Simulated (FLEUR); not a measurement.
**A series of single points on C**

System: C (12 atoms in the cell).
Method: Kohn-Sham DFT of a periodic cell, Wigner, all-electron, no spin polarisation (FLEUR MaX-R8.1 (later development tree)).

The 5 runs differ only in the geometry, by an even scaling of the cell at fixed fractional positions. The structure derives from an entry of the Crystallography Open Database.

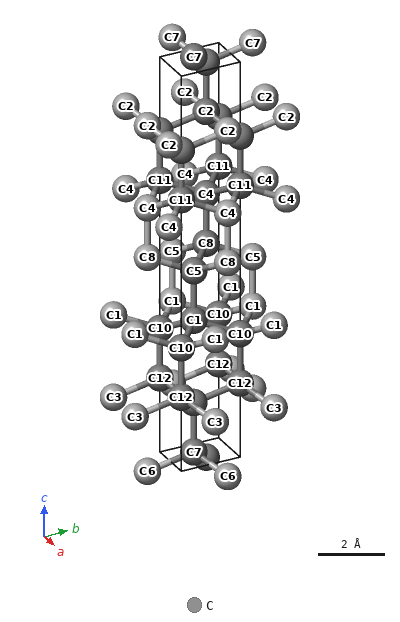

Figure 1. The structure of run 3 (ball-and-stick view of the cell of the calculation, seen slightly off an axis; neighbours outside the cell are drawn fainter; atoms are numbered from 1 in the order of the input).

## Input of run 3
```
<?xml version="1.0" encoding="UTF-8" standalone="no"?>
<fleurInput fleurInputVersion="0.39">
   <comment>
      C                                                                                                   
   </comment>
   <calculationSetup>
      <cutoffs Kmax="5.5" Gmax="17.0" GmaxXC="17.0" numbands="0"/>
      <scfLoop itmax="60" minDistance="0.00001" maxIterBroyd="15" imix="Anderson" alpha="0.05" precondParam="0.0" spinf="2.0" sdNocoIR="T"/>
      <coreElectrons ctail="T" frcor="F" kcrel="0" coretail_lmax="0"/>
      <xcFunctional name="wign" relativisticCorrections="F"/>
      <magnetism jspins="1"/>
      <soc l_soc="F" theta="0.0" phi="0.0" spav="F"/>
      <expertModes spex="0" secvar="F"/>
      <geometryOptimization l_f="F" forcealpha="1.0" forcemix="BFGS" epsdisp="0.00001" epsforce="0.00001"/>
      <ldaU l_linMix="F" mixParam="0.05" spinf="1.0"/>
   </calculationSetup>
   <cell>
      <bzIntegration valenceElectrons="48.0" mode="hist" fermiSmearingEnergy="0.00183747">
         <kPointListSelection listName="default-1"/>
         <!-- k-points included here -->
         <xi:include xmlns:xi="http://www.w3.org/2001/XInclude" href="kpts.xml"> </xi:include>
      </bzIntegration>
      <!-- symmetry operations included here -->
      <xi:include xmlns:xi="http://www.w3.org/2001/XInclude" href="sym.xml"> </xi:include>
      <bulkLattice scale="1.0000000000">
         <bravaisMatrix>
            <row-1>    4.7660782588536597     0.0000000000000000     0.0000000000000000</row-1>
            <row-2>   -2.3830391294268298     4.1275448486208255     0.0000000000000000</row-2>
            <row-3>    0.0000000000000000     0.0000000000000000    23.3488890777202194</row-3>
         </bravaisMatrix>
      </bulkLattice>
   </cell>
   <atomSpecies>
      <species name="Carbon (C)" element="C" atomicNumber="6">
         <mtSphere radius="1.31" gridPoints="447" logIncrement="0.023"/>
         <atomicCutoffs lmax="8" lnonsphr="6"/>
         <electronConfig flipSpins="F">
            <coreConfig>(1s1/2)</coreConfig>
            <valenceConfig>(2s1/2) (2p1/2) (2p3/2)</valenceConfig>
            <stateOccupation state="(2p1/2)" spinUp="0.333333" spinDown="0.333333"/>
            <stateOccupation state="(2p3/2)" spinUp="0.666667" spinDown="0.666667"/>
         </electronConfig>
         <energyParameters s="2" p="2" d="3" f="4"/>
         <lo type="SCLO" l="0" n="2" eDeriv="2"/>
         <lo type="SCLO" l="1" n="2" eDeriv="2"/>
         <lo type="SCLO" l="2" n="3" eDeriv="2"/>
      </species>
   </atomSpecies>
   <atomGroups>
      <atomGroup species="Carbon (C)">
         <relPos label="                   1">-1.000/3.000 1.000/3.000 .3541700000</relPos>
         <relPos label="                   2">1.000/3.000 -1.000/3.000 -.1458300000</relPos>
         <relPos label="                   3">-1.000/3.000 1.000/3.000 .1458300000</relPos>
         <relPos label="                   4">1.000/3.000 -1.000/3.000 -.3541700000</relPos>
         <force calculate="T" relaxXYZ="TTT"/>
      </atomGroup>
      <atomGroup species="Carbon (C)">
         <relPos label="                   5">-1.000/3.000 1.000/3.000 .4791700000</relPos>
         <relPos label="                   6">1.000/3.000 -1.000/3.000 -.0208300000</relPos>
         <relPos label="                   7">-1.000/3.000 1.000/3.000 .0208300000</relPos>
         <relPos label="                   8">1.000/3.000 -1.000/3.000 -.4791700000</relPos>
         <force calculate="T" relaxXYZ="TTT"/>
      </atomGroup>
      <atomGroup species="Carbon (C)">
         <relPos label="                   9">.0000000000 .0000000000 -3.000/16.000</relPos>
         <relPos label="                  10">.0000000000 .0000000000 5.000/16.000</relPos>
         <relPos label="                  11">.0000000000 .0000000000 -5.000/16.000</relPos>
         <relPos label="                  12">.0000000000 .0000000000 3.000/16.000</relPos>
         <force calculate="T" relaxXYZ="TTT"/>
      </atomGroup>
   </atomGroups>
   <output dos="F" band="F" slice="F">
      <checks vchk="F" cdinf="F"/>
      <bandDOS minEnergy="-.5*Htr" maxEnergy="0.5*Htr" sigma="0.015" storeEVData="T"/>
      <vacuumDOS vacdos="F" integ="F" star="F" nstars="0" locx1="0.0" locy1="0.0" locx2="0.0" locy2="0.0" nstm="0" tworkf="0.0"/>
      <unfoldingBand unfoldBand="F" supercellX="1" supercellY="1" supercellZ="1"/>
      <plotting iplot="0" polar="F">
         <plot TwoD="T" vec1="  1.0  0.0  0.0" vec2="  0.0  1.0  0.0" vec3="  0.0  0.0  1.0" zero="  0.0  0.0  0.0" file="plot"/>
      </plotting>
      <chargeDensitySlicing numkpt="0" minEigenval="0.0" maxEigenval="0.0" nnne="0" pallst="F"/>
      <specialOutput eonly="F"/>
      <moessbauerParams electricFieldGradient="T" isomerShift="T" coreHyperfine="T" valenceHyperfine="T"/>
      <magneticCircularDichroism mcd="F" energyLo="-10.0" energyUp="0.0"/>
   </output>
  <!-- We include the file relax.xml here to enable relaxations (see documentation) -->
  <xi:include xmlns:xi="http://www.w3.org/2001/XInclude" href="relax.xml"> <xi:fallback/> </xi:include>
</fleurInput>
```

Command:
```bash
inpgen -f crystal.txt -profile fastHighL; fleur_MPI
```

Run 2 has the same physical settings and fractional positions; its lattice vectors (Å) are:
```
   2.488013    0.000000    0.000000
  -1.244007    2.154683    0.000000
   0.000000    0.000000   12.188711
```

## Results, with one run withheld

```tsv
run	volume per atom (Å³)	free energy per atom, from the lowest run given (meV)	gap on the mesh (eV)
1	5.332	32.23	4.44
2	5.445	?	?
3	5.672	0.00	4.28
4	5.899	10.85	4.17
5	6.012	24.32	4.12
```

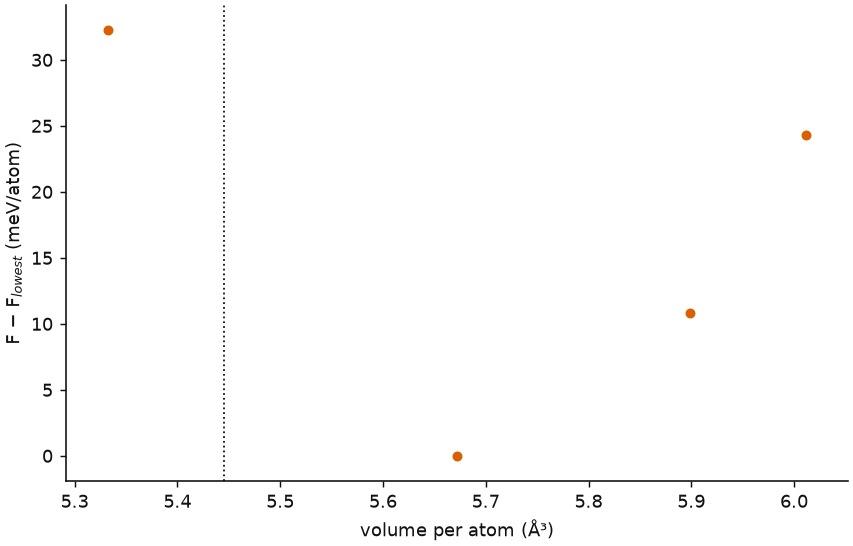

Figure 2. Free energy per atom of the runs given; the dotted line marks run 2.

Fit the runs given and predict run 2.

A quadratic polynomial in V^(−2/3) (the Birch–Murnaghan form), fitted to the 4 runs given, misses them by at most 0.06 meV per atom. With x = V^(−2/3) − 0.31270 Å⁻², it reads F = 0.33265 − 517.94 x + 1.7745e+05 x² (meV per atom). At run 2 it gives 14.13 meV per atom, and the run itself gives 14.18. The fit has its minimum at 5.679 Å³ per atom, where V d²F/dV² gives 439 GPa. Cell shape and fractional positions are held, so this is the stiffness under even scaling; the relaxed bulk modulus wasn't computed. The gap on the mesh goes, without turning, from 4.44 eV in run 1 to 4.12 eV in run 5; run 2 has 4.39 eV. These are gaps of this functional on this mesh, which can miss the band edges; they aren't the measured gap.

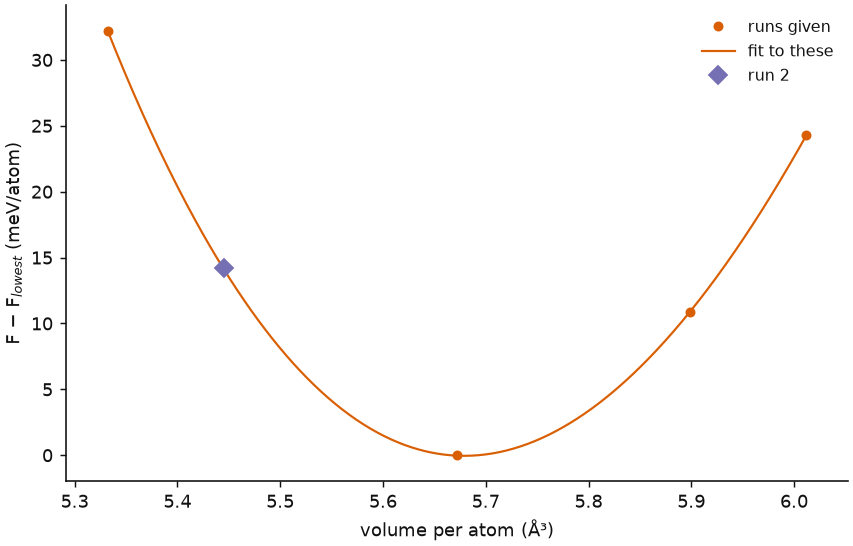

Figure 3. The fit and the withheld run.

## Output (run 2)
```
Welcome to FLEUR        (www.flapw.de)
      MaX-Release 8.1          (www.max-centre.eu)

 ========== k-point set info ==========
 Selected k-point list: default-1
 k-point list type: mesh
 12 x 12 x 3
 Number of k points: 38

 ------------Calculation Setup---------------------------
 Number of MPI-tasks      :            1
 Number of PE/node        :            1
 Number of OMP-threads    :            1
 Most efficient MPI parallelization for:
           1           2          19          38
 Additional eigenvalue parallelization possible
 Number of basis functions:         1444
 Approximate size of matrices (H+S) per k-point:         0.031 GB
 --------------------------------------------------------

 Iteration:     1   Distance:      27.99946581 me/bohr^3

 Iteration:     2   Distance:      26.33602870 me/bohr^3

 Iteration:     3   Distance:       4.37713441 me/bohr^3

 Iteration:     4   Distance:       2.05612869 me/bohr^3

 Iteration:     5   Distance:       0.32589896 me/bohr^3

 Iteration:     6   Distance:       0.16671151 me/bohr^3

 Iteration:     7   Distance:       0.16110227 me/bohr^3

 Iteration:     8   Distance:       0.03479669 me/bohr^3

 Iteration:     9   Distance:       0.00409270 me/bohr^3

 Iteration:    10   Distance:       0.00514024 me/bohr^3

 Iteration:    11   Distance:       0.00147470 me/bohr^3

 Iteration:    12   Distance:       0.00003466 me/bohr^3

 Iteration:    13   Distance:       0.00002889 me/bohr^3

 Iteration:    14   Distance:       0.00000303 me/bohr^3

 ********************************************************************
 Run finished successfully
 Stop message:
   all done
 ********************************************************************
```

Time and hardware: 5 timed runs behind this (Wigner equation of state; inputs of 12 atoms) took 5.7 to 7.3 min of wall time each (median 6.6 min), on one thread of Intel Xeon Platinum 8488C (Sapphire Rapids). The hosts were shared, so the times are rough.
